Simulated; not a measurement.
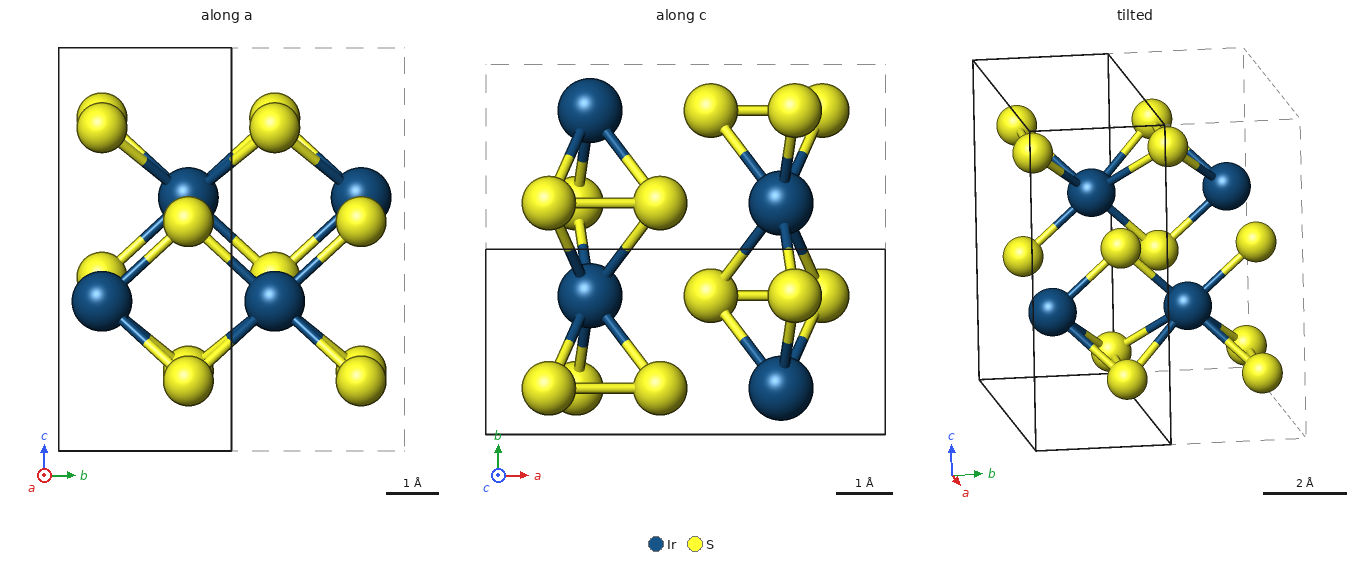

The figure gives a ball-and-stick picture of the atoms, viewed along the a axis, along the c axis and slightly off an axis. Solid lines give the conventional unit cell, repeated here 1×2×1 times.

Caption:

- The compound is IrS3.
- It belongs to space group P2_1/m (No. 11) and has a primitive monoclinic lattice.
- Cell content 2 Ir, 6 S; Z = 2.
- Each Ir has six S at about 2.3 to 2.4 Å. S takes three kinds of site: 2e with two Ir and one S in a trigonal pyramidal arrangement (about 2.4 Å to Ir, 2.0 Å to S); 2e with two Ir in a bent arrangement at about 2.3 Å; 2e with two Ir and one S in a trigonal pyramidal arrangement (about 2.4 Å to Ir, 2.0 Å to S).
- The bonds build IrS3 chains along [010].

The structure was taken from a structure listed in the Materials Project, with elements exchanged, so it need not be a known form of the compound. Earlier steps of the study may have refined or changed the cell and positions. It was set up as input for a calculation with the program.

The r2SCAN cell relaxation behind this (8 atoms in its input) was stopped at its time limit after 15 min of wall time on 2 threads of Intel Xeon at 2.5 GHz (Skylake/Cascade Lake), with a peak memory of 1.4 GiB. The host was shared with other jobs. The program was a development build.
